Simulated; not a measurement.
# Magnons of GaFe₃

GaFe₃ in the cubic space group Pm3̄m, a = 3.701 Å. Magnons computed with PBEsol, from exchange couplings between the atomic moments.

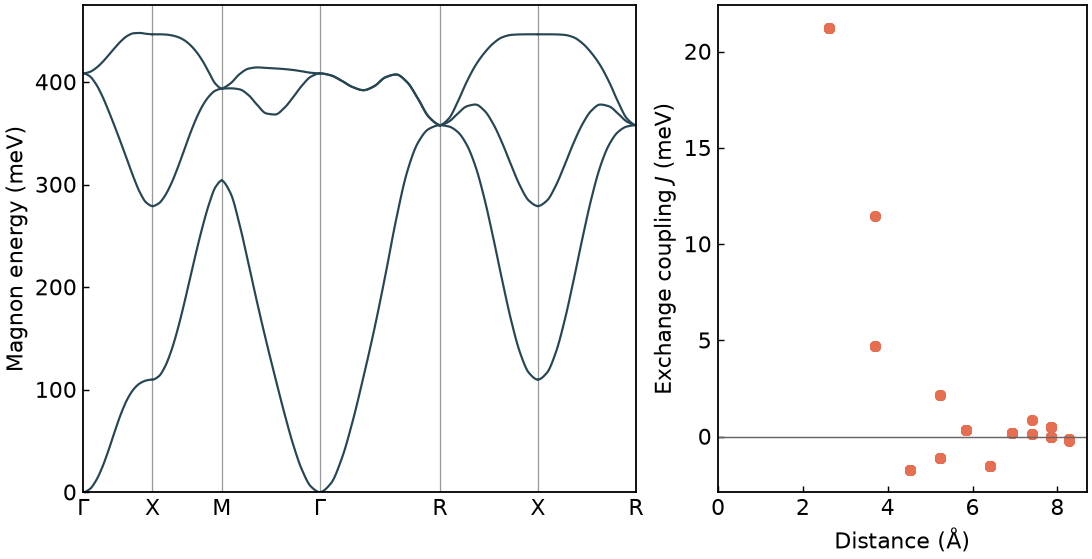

The order computed is ferromagnetic, with moments of 2.41 μB on Fe. Of the magnetic orders that were compared for this material it has the lowest energy; the real crystal may still order differently. Three branches, one for each magnetic atom of the cell, reach up to 447.8 meV, between X and Γ, about 18 % of the way from X. From Γ towards X the lowest branch starts as the square of the wavevector, as it should in a ferromagnet; the stiffness in that direction is about 460 meV Å². The right-hand panel shows the strongest couplings. The largest, 21.2 meV between Fe atoms 2.62 Å apart, favours parallel moments. Energies are minus the sum of J e·e′ over all pairs, each counted twice, with unit vectors e. The calculation is adiabatic: no gap from magnetic anisotropy, and no damping, which in a metal can wash out the upper branches.

Measured cost: 2.8 min on 4 threads of Intel Xeon 6975P-C (Granite Rapids), shared host (SCF, exchange couplings and bands, from a saved state, PBEsol, spin-polarised, GaFe3, 4 atoms, k-mesh 10×10×10, cutoff 420 eV). The earlier runs whose files it reads are not counted.
